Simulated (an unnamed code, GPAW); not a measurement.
# CdBrCl (model structure) sheet: optical absorption, part 2 of 2

Aim: how much light one layer of CdBrCl (model structure) absorbs, and at which energies. The cell was made here by substitution or stacking, whether or not such a phase is known. The cell is first relaxed with the unnamed code.

GPAW 26.7.0; DFT, PBE, plane-wave PAW (GPAW data sets), scalar-relativistic, RPA, optical limit.

So far: The starting structure; Relaxation.

## (3) Ground state

First the ground state: is it a metal or has it a gap?

This step: DFT, PBE, plane-wave PAW (GPAW data sets), scalar-relativistic, ground state (GPAW 26.7.0).

The cell differs from the one that the last finished run ended in (c 29.704 → 18.821 Å).

gs.py reads:

```python
from ase import Atoms
from ase.dft.bandgap import bandgap
from gpaw import GPAW, PW, FermiDirac

atoms = Atoms(['Cd', 'Br', 'Cl'],
              cell=[[4.209142568100, -0.000595432700, 0.000000000000],
                    [0.006107600600, 4.091445326300, 0.000000000000],
                    [0.000000000000, 0.000000000000, 18.820760460000]],
              scaled_positions=[[0.005467260400, 0.504506336900, 0.496405499400],
                                [0.505429654900, 0.503822842500, 0.581337050700],
                                [0.005277004600, 0.004423730600, 0.418662949300]],
              pbc=[True, True, False])
atoms.calc = GPAW(mode=PW(500), xc='PBE', kpts={'size': (5, 6, 1), 'gamma': True},
                  occupations=FermiDirac(0.05), maxiter=150, txt='gs.txt')
print('energy (eV)', atoms.get_potential_energy())
print('Fermi level (eV)', atoms.calc.get_fermi_level())
print('valence electrons', atoms.calc.get_number_of_electrons())
print('gap (eV)', bandgap(atoms.calc, output=None)[0])
print('direct gap (eV)', bandgap(atoms.calc, direct=True, output=None)[0])
atoms.calc.write('gs.gpw')
```

The run is started by

```console
$ OMP_NUM_THREADS=1 python gs.py
```

Numbers of over 12 decimals in the logs are rounded to 6 here.

Output:

```text
__  _  _
 | _ |_)|_||  |
 |__||  | ||/\| - 26.7.0

Versions:
  Python: 3.12.14
  ASE:    3.29.0
  Numpy:  2.5.5
  Scipy:  1.18.1
  Libxc:  7.0.0

Input parameters:
  mode=PW(ecut=500.0),
  kpts=MonkhorstPack(size=(5, 6, 1), gamma=True),
  maxiter=150,
  occupations=Occupations(name='fermi-dirac', width=0.05, fixmagmom=False),
  xc=XC(name='PBE')

Diagonalizing LCAO Hamiltonian
Converting LCAO to pw mode

              Br

         Cd

       Cl

Atoms  # Å, Bohr magnetons
|   | symbol |        x |        y |         z |    initial magnetic moments |
| 0 |     Cd | 0.026094 | 2.064157 |  9.342729 | ( 0.0000,  0.0000,  0.0000) |
| 1 |     Br | 2.130503 | 2.061063 | 10.941205 | ( 0.0000,  0.0000,  0.0000) |
| 2 |     Cl | 0.022239 | 0.018096 |  7.879555 | ( 0.0000,  0.0000,  0.0000) |

Unit cell  # Å
| periodic |        x |         y |         z |   lengths |    angles |
|      yes | 4.209143 | -0.000595 |  0.000000 |  4.209143 | 90.000000 |
|      yes | 0.006108 |  4.091445 |  0.000000 |  4.091450 | 90.000000 |
|       no | 0.000000 |  0.000000 | 18.820760 | 18.820760 | 89.922576 |

Number of symmetries: 1
Symmetry operations  # r_c * U_cc + t_c -> r_c
|   | kind |            matrix            |
| 0 |  E   |  1, 0, 0,  0, 1, 0,  0, 0, 1 |

BZ-sampling:
  Number of BZ points: 30
  Number of IBZ points: 16

  Monkhorst-Pack size: [5, 6, 1]
  Monkhorst-Pack shift: [0.0, 0.083333, 0.0]

K-points  # in reciprocal-cell coordinates
|     |                                coordinates |     weight |
|   0 | (  0.00000000,   0.00000000,   0.00000000) | 0.03333333 |
|   1 | (  0.00000000,   0.16666667,   0.00000000) | 0.06666667 |
|   2 | (  0.00000000,   0.33333333,   0.00000000) | 0.06666667 |
|   3 | (  0.00000000,   0.50000000,   0.00000000) | 0.03333333 |
|   4 | (  0.20000000,  -0.33333333,   0.00000000) | 0.06666667 |
|   5 | (  0.20000000,  -0.16666667,   0.00000000) | 0.06666667 |
|   6 | (  0.20000000,   0.00000000,   0.00000000) | 0.06666667 |
|   7 | (  0.20000000,   0.16666667,   0.00000000) | 0.06666667 |
|   8 | (  0.20000000,   0.33333333,   0.00000000) | 0.06666667 |
|   9 | (  0.20000000,   0.50000000,   0.00000000) | 0.06666667 |
| ... |                                            |            |
|  15 | (  0.40000000,   0.50000000,   0.00000000) | 0.06666667 |

Plane wave coefficients: 8275
Cutoff: 500.0 eV

Spin-components: 1 (collinear spins)
Bands:           17
Projectors:      16
Spin-degeneracy: 2
Datatype:        complex128

Parallelization:
  kpt:    1
  domain: 1
  band:   1

Density:
  Valence electrons: 26.0
  Components: 1
  Grid points: [24 24 98]
  Charge: 0.0  # |e|

Potential:
  Grid points: [24 24 98]

species:
  Cd:
    name:    Cadmium
    id:
    Z:       48.0
    valence: 12
    core:    36
    charge:  0.0  # [|e|]
    compensation charges:
      type: gauss
      rc: 0.38  # [Å]
      lmax: 2
    cutoffs:
      filter: 2.12  # [Å]
      core: 2.62  # [Å]
    projectors
    | kind |    occ | energy [eV] | rcut [Å] |
    |   5s |  2.000 |      -5.655 |    1.191 |
    |   5p |  0.000 |      -1.186 |    1.228 |
    |   4d | 10.000 |     -11.739 |    1.164 |
    |    s |        |      21.556 |    1.191 |
    |    p |        |      26.026 |    1.228 |
    |    d |        |      15.473 |    1.164 |

    Using partial waves for Cd as LCAO basis

  Br:
    name:    Bromine
    id:
    Z:       35.0
    valence: 7
    core:    28
    charge:  0.0  # [|e|]
    compensation charges:
      type: gauss
      rc: 0.35  # [Å]
      lmax: 2
    cutoffs:
      filter: 1.98  # [Å]
      core: 2.38  # [Å]
    projectors
    | kind |    occ | energy [eV] | rcut [Å] |
    |   4s |  2.000 |     -20.121 |    1.111 |
    |   4p |  5.000 |      -7.861 |    1.111 |
    |    s |        |       7.091 |    1.111 |
    |    p |        |      19.351 |    1.111 |
    |    d |        |       0.000 |    1.111 |

    Using partial waves for Br as LCAO basis

  Cl:
    name:    Chlorine
    id:
    Z:       17.0
    valence: 7
    core:    10
    charge:  0.0  # [|e|]
    compensation charges:
      type: gauss
      rc: 0.25  # [Å]
      lmax: 2
    cutoffs:
      filter: 1.40  # [Å]
      core: 1.49  # [Å]
    projectors
    | kind |    occ | energy [eV] | rcut [Å] |
    |   3s |  2.000 |     -20.689 |    0.794 |
    |   3p |  5.000 |      -8.594 |    0.794 |
    |    s |        |       6.523 |    0.794 |
    |    p |        |      18.617 |    0.794 |
    |    d |        |       0.000 |    0.794 |

    Using partial waves for Cl as LCAO basis

Reference energy: -235630.315461  # eV

eigensolver:
  PPCG
  Converge bands: occupied
  niter=2

density mixing:
  MSR1-Mixer
  Pratt-step length: 0.05
  Maximum mixing coefficient: 0.75
  Old densities: 10
  SVD Regularization: 0.005
  Good broyden scale: 1.0
  Trust region scale: 1.0
  Backstep threshold: 4.0
  History deletion threshold: 6.0
  Fourier metric: weight=20.0, sigma=0.015

occupation numbers:
  Fermi-Dirac:
    width: 0.0500  # eV

poisson solver:
  ecut: 4000.0  # eV

xc functional:
  name: PBE with 2 nearest neighbor stencil

convergence criteria:
- Maximum [total energy] change in last 3 cyles: 0.0005 eV / valence electron
- Maximum integral of absolute [dens]ity change: 0.0001 electrons / valence electron
- Maximum integral of absolute [eigenst]ate change: 4e-08 eV^2 / valence electron
maximum number of iterations: 150

SCF iterations
|iter     |      energy | eigst |  dens |
|iter:   1||   -7.886840 | -0.72 |       |
|iter:   2||   -7.740780 | -1.96 | -1.19 |
|iter:   3||   -7.220810 | -1.20 | -1.23 |
|iter:   4||   -7.214268 | -2.78 | -1.76 |
|iter:   5||   -7.214783c| -3.95 | -2.22 |
|iter:   6||   -7.214707c| -4.34 | -2.80 |
|iter:   7||   -7.214697c| -5.29 | -3.24 |
|iter:   8||   -7.214698c| -6.45 | -3.63 |
|iter:   9||   -7.214698c| -7.50c| -4.20c|

Converged in 9 steps
Energy contributions relative to reference atoms: (reference = -235630.315461)

Energy contributions:
  Kinetic:          20.998913
  Coulomb:         -19.654160
  Zero:              0.041557
  External:          0.000000
  Xc:               -8.601009
  Entropy:          -0.000000
  Spinorbit:         0.000000
  ----------------------------
  Free energy:      -7.214698
  Extrapolated:     -7.214698

dipole moment: (-28.702313, -14.907394, 0.028888)  # |e|*Ang

Fermi level: -3.321
Eigenvalues  # (at kpt = [0.000, 0.000, 0.000])
| band index |      eig [eV] | occ [0-2] |
|          0 |       -18.585 |     2.000 |
|        ... |               |           |
|          5 |       -11.722 |     2.000 |
|          6 |       -11.568 |     2.000 |
|          7 |        -7.635 |     2.000 |
|          8 |        -6.417 |     2.000 |
|          9 |        -6.275 |     2.000 |
|         10 |        -5.712 |     2.000 |
|         11 |        -5.458 |     2.000 |
|         12 |        -5.075 |     2.000 |
|         13 |        -2.000 |     0.000 |
|         14 |         0.248 |     0.000 |
|         15 |         1.838 |     0.000 |
|         16 |         2.064 |     0.000 |

Gap: 3.003 eV
Transition (v -> c):
  (s=0, k=12, n=12, [0.40, 0.00, 0.00]) -> (s=0, k=0, n=13, [0.00, 0.00, 0.00])
Direct/indirect transitions are different
Direct gap: 3.074 eV
Transition at: (s=0, k=0, n=12, [0.00, 0.00, 0.00])
vacuum-level: 2.247  # V

--- standard output ---
energy (eV) -7.214698
Fermi level (eV) -3.321387
valence electrons 26.0
gap (eV) 3.003366
direct gap (eV) 3.074075
```

This step gave:

```
energy                 : -7.215 eV
Fermi energy           : -3.321 eV
gap on the k-mesh      : 3.003 eV
direct gap on the mesh : 3.074 eV
electrons              : 26
```

There is a gap, 3.00 eV on this mesh (points off the mesh can give less), so no carriers' term is needed.

## (4) Bands for the response

The response needs many more empty bands than the density does.

This step: DFT, PBE, plane-wave PAW (GPAW data sets), scalar-relativistic, bands at fixed density (GPAW 26.7.0).

nscf.py reads:

```python
from ase.dft.bandgap import bandgap
from gpaw import GPAW, FermiDirac

calc = GPAW('gs.gpw').fixed_density(kpts={'size': (13, 14, 1), 'gamma': True}, nbands=66, convergence={'bands': 60},
                                    occupations=FermiDirac(0.001), txt='nscf.txt')
print('gap (eV)', bandgap(calc, output=None)[0])
print('direct gap (eV)', bandgap(calc, direct=True, output=None)[0])
print('top band over the Fermi level (eV)', min(calc.get_eigenvalues(kpt=k)[59] for k in range(len(calc.get_ibz_k_points()))) - calc.get_fermi_level())
calc.write('full.gpw', mode='all')
```

The run is started by

```console
$ OMP_NUM_THREADS=1 python nscf.py
```

Output:

```text
Diagonalizing LCAO Hamiltonian
Converting LCAO to pw mode
convergence criteria:
- Maximum integral of absolute [eigenst]ate change: 4e-08 eV^2 / valence electron
maximum number of iterations: 150

SCF iterations
|iter     |      energy | eigst |  dens |
|iter:   1||             | +3.67 |       |
|iter:   2||             | +2.24 |       |
|iter:   3||             | +1.23 |       |
|iter:   4||             | +0.04 |       |
|iter:   5||             | -0.97 |       |
|iter:   6||             | -1.76 |       |
|iter:   7||             | -2.50 |       |
|iter:   8||             | -3.19 |       |
|iter:   9||             | -3.84 |       |
|iter:  10||             | -4.45 |       |
|iter:  11||             | -5.05 |       |
|iter:  12||             | -5.63 |       |
|iter:  13||             | -6.20 |       |
|iter:  14||             | -6.73 |       |
|iter:  15||             | -7.23 |       |
|iter:  16||             | -7.56c|       |
SCF steps: 16
  __  _  _
 | _ |_)|_||  |
 |__||  | ||/\| - 26.7.0

Versions:
  Python: 3.12.14
  ASE:    3.29.0
  Numpy:  2.5.5
  Scipy:  1.18.1
  Libxc:  7.0.0

Input parameters:
  mode=PW(ecut=500.0),
  convergence={'bands': 60},
  gpts=array([24, 24, 98]),
  kpts=MonkhorstPack(size=(13, 14, 1), gamma=True),
  maxiter=150,
  nbands=66,
  occupations=Occupations(name='fermi-dirac', width=0.001, fixmagmom=False),
  parallel={},
  xc=XC(name='PBE')

--- standard output ---
gap (eV) 2.996522
direct gap (eV) 3.074075
top band over the Fermi level (eV) 17.914433
```

This step gave:

```
gap on the k-mesh : 2.997 eV
```

## (5) Dielectric function, RPA

Transitions between filled and empty bands, summed over the zone, give the optical response, so mesh, band count and broadening shape it.

The induced potential is part of this response.

This step: DFT, PBE, plane-wave PAW (GPAW data sets), scalar-relativistic, RPA, optical limit (GPAW 26.7.0).

df.py reads:

```python
from gpaw.response.df import DielectricFunction

df = DielectricFunction('full.gpw', frequencies={'type': 'nonlinear', 'domega0': 0.03, 'omega2': 8},
                        ecut=60,
                        eta=0.1,
                        nbands=60,
                        truncation='2D',
                        txt='df.txt')
for direction in ['x', 'z']:
    df.get_polarizability(xc='RPA', direction=direction, filename=f'df_{direction}.csv')
```

The run is started by

```console
$ OMP_NUM_THREADS=1 python df.py
```

Output:

```text
Using integrator: PointIntegrator
NonLinearFrequencyDescriptor(from 0.000 to 34.562 eV, 414 points)
Nonperiodic BCs:  [False False  True]
Using integrator: PointIntegrator
NonLinearFrequencyDescriptor(from 0.000 to 34.562 eV, 414 points)
Nonperiodic BCs:  [False False  True]

Calculating chi0 body with:
    Ground state adapter containing:
    Number of spins: 1
    Number of kpoints: 182
    Number of irreducible kpoints: 92
    Number of completely occupied states: 13
    Number of partially occupied states: 13

    Linear response parametrization:
    q_c: [0.0, 0.0, 0.0]
    Number of frequency points: 414
    Planewave cutoff: 60.0
    Number of bands: 60
    Number of planewaves: 359
    Broadening (eta): 0.1

Integrating chi0 body.

Symmetries of q_c:
    Direct symmetries (Uq -> q): 1
    Indirect symmetries (TUq -> q): 1
In total 2 allowed symmetries.

92 groups of equivalent kpoints. 49.450549% reduction.

Integral kind: spectral function

Calculating chi0 optical extensions with:
    Ground state adapter containing:
    Number of spins: 1
    Number of kpoints: 182
    Number of irreducible kpoints: 92
    Number of completely occupied states: 13
    Number of partially occupied states: 13

    Linear response parametrization:
    Number of frequency points: 414
    Planewave cutoff: 60.0
    Number of bands: 60
    Number of planewaves: 359
    Broadening (eta): 0.1
Integrating chi0 head and wings.

Symmetries of q_c:
    Direct symmetries (Uq -> q): 1
    Indirect symmetries (TUq -> q): 1
In total 2 allowed symmetries.

92 groups of equivalent kpoints. 49.450549% reduction.

Integral kind: spectral function wings
```

Read-outs, printed or worked out from the files:

| Property | Result |
| --- | --- |
| static polarisability along x | 0.9807 Å |
| strongest absorbance peak | 7.766 eV |
| peak absorbance | 7.502 % |

Some rows of df_x.csv (energy; Re and Im without local fields; Re and Im with them):

```text
0.000000, 1.223320, 0.000000, 0.980668, 0.000000
0.460735, 1.230343, 0.003082, 0.986274, 0.002461
0.943989, 1.253706, 0.006713, 1.004932, 0.005363
1.451455, 1.299444, 0.011622, 1.041485, 0.009293
1.984998, 1.380476, 0.019554, 1.106319, 0.015655
2.546682, 1.530067, 0.036548, 1.226142, 0.029282
3.138794, 1.887313, 0.111798, 1.511975, 0.089115
3.763875, 1.826600, 1.010222, 1.473081, 0.845244
4.424758, 1.854686, 1.495429, 1.463316, 1.121191
5.124608, 0.257625, 1.304450, 0.169704, 1.340582
5.866977, 0.842376, 0.991887, 0.562521, 0.764805
6.655862, 1.046997, 0.773934, 0.400592, 0.658301
7.495775, 0.870715, 2.236018, 0.875679, 1.444213
8.391833, 0.047618, 1.697971, 0.079794, 1.178979
9.349861, -0.069053, 1.496595, 0.094474, 1.085194
10.376517, -0.351437, 1.521767, -0.050187, 0.886197
11.479449, -0.289450, 0.942819, -0.125698, 0.577541
12.667487, -0.462152, 0.698652, -0.230044, 0.571163
13.950874, -0.386185, 0.538631, -0.234626, 0.392173
```

The absorbance of the free sheet, E ∥ x has structure finer than the step of the table below, so its rows give means over 0.5 eV, whole bins alone (the curve runs from 0 to 15.0 eV). Peaks (eV: height): 4.98: 5.31, 6.44: 3.91, 7.79: 7.49, 8.45: 5.94, 9.42: 6.32, 10.31: 5.54, 12.18: 5.16.

Values under the direct gap are tails of Lorentzian lines. Absorbance of the free sheet, E ∥ x against photon energy; means over each step:

| photon energy (eV) | absorbance of the free sheet, E ∥ x (%) |
| --- | --- |
| 0.5 | 9.3e-4 |
| 1.0 | 0.00377 |
| 1.5 | 0.00953 |
| 2.0 | 0.0207 |
| 2.5 | 0.0456 |
| 3.0 | 0.135 |
| 3.5 | 1.16 |
| 4.0 | 2.18 |
| 4.5 | 3.37 |
| 5.0 | 4.61 |
| 5.5 | 3.19 |
| 6.0 | 3.19 |
| 6.5 | 3.37 |
| 7.0 | 3.08 |
| 7.5 | 6.21 |
| 8.0 | 5.92 |
| 8.5 | 5.32 |
| 9.0 | 4.59 |
| 9.5 | 5.36 |
| 10.0 | 4.52 |
| 10.5 | 5.44 |
| 11.0 | 5.14 |
| 11.5 | 4.35 |
| 12.0 | 4.98 |
| 12.5 | 4.52 |
| 13.0 | 4.21 |
| 13.5 | 3.98 |
| 14.0 | 3.37 |
| 14.5 | 3.19 |

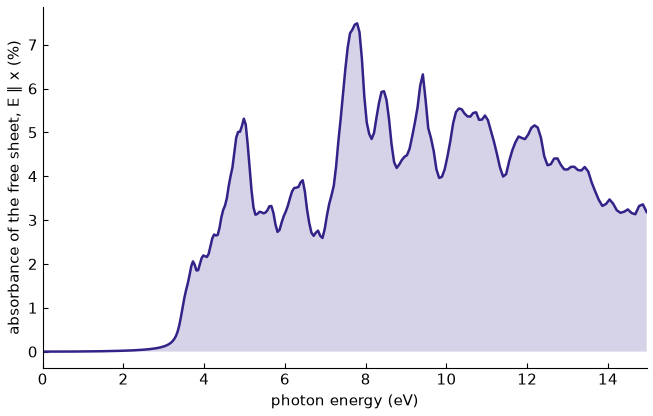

Absorbance of the free sheet, E ∥ x, plotted against photon energy.

The Im polarisability per area has structure finer than the step of the table below, so its rows give means over 1 eV, whole bins alone (the curve runs from 0 to 15.0 eV). Peaks (eV: height): E ∥ x 5.0: 1.77, 6.4: 0.992, 7.7: 1.64, 9.4: 1.13, 10.3: 0.895; E ∥ z 5.9: 0.0888, 11.3: 0.283, 12.6: 0.427, 13.6: 0.415, 14.6: 0.407.

Values under the direct gap are tails of Lorentzian lines. The Im polarisability per area by photon energy; means over each step:

| photon energy (eV) | E ∥ x (Å) | E ∥ z (Å) |
| --- | --- | --- |
| 1 | 0.00590 | 4.0e-4 |
| 2 | 0.0168 | 9.4e-4 |
| 3 | 0.117 | 0.00228 |
| 4 | 0.887 | 0.0212 |
| 5 | 1.34 | 0.0485 |
| 6 | 0.906 | 0.0706 |
| 7 | 0.833 | 0.0347 |
| 8 | 1.30 | 0.106 |
| 9 | 0.918 | 0.122 |
| 10 | 0.799 | 0.172 |
| 11 | 0.749 | 0.247 |
| 12 | 0.660 | 0.283 |
| 13 | 0.534 | 0.377 |
| 14 | 0.400 | 0.370 |

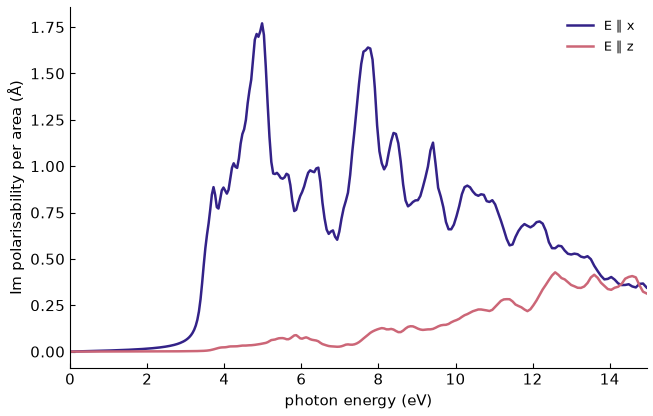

Im polarisability per area against photon energy.

Re polarisability per area against photon energy:

| photon energy (eV) | E ∥ x (Å) | E ∥ z (Å) |
| --- | --- | --- |
| 0 | 0.981 | 0.297 |
| 2 | 1.11 | 0.306 |
| 4 | 1.44 | 0.342 |
| 6 | 0.619 | 0.325 |
| 8 | -0.112 | 0.401 |
| 10 | 0.0748 | 0.434 |
| 12 | -0.155 | 0.445 |
| 14 | -0.235 | 0.259 |

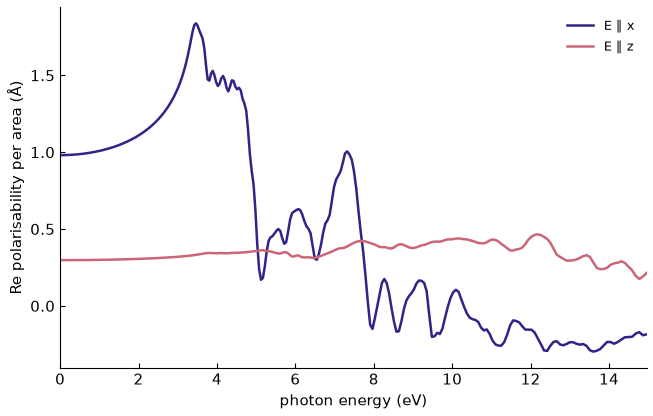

Re polarisability per area, plotted against photon energy.

## (6) Results

| Quantity | Value |
| --- | --- |
| static polarisability along x | 0.981 Å |
| strongest absorbance peak | 7.77 eV |
| peak absorbance | 7.50 % |

What this shows: At this level (PBE, RPA) the CdBrCl sheet has a static in-plane polarisability of 0.98 Å and absorbs 0.0 % of green light at normal incidence. In the base run the highest peak of the absorbance is 7.5 % of normally incident light, at 7.77 eV (E ∥ x, up to 15 eV). On the mesh the gap is 3.00 eV and the least direct gap 3.07 eV, so on this mesh the band edges lie at different points. Excitons and phonon-assisted transitions are missing; PBE gaps are as a rule too small, which pulls the onset down and the polarisability up. The sum runs over mesh points, so small or evenly spaced maxima can still be ripples of the mesh. GPAW gives the polarisability directly, with the Coulomb interaction cut off across the sheet. In this version of GPAW the matrix elements of the optical limit are incomplete, which can lower ε − 1 by up to a tenth where first-row anions or d states rule, and shift it by more in d metals. Besides steps told in other documents, this task had 1 run with a known fault of program or setting; those not told in a step above aren't shown.

[Machine, clock and banner lines and Python warnings are left out of the logs.]

[Logs are printed without paths, hosts, clocks, repeated set-up lines and the standing remarks that a program may print on its own settings, such as how far it seeks lower states.]

[Hosts, paths, dates, database ids (printed as entryN), source tags and the programs' standing remarks are cut or masked in the printed files.]
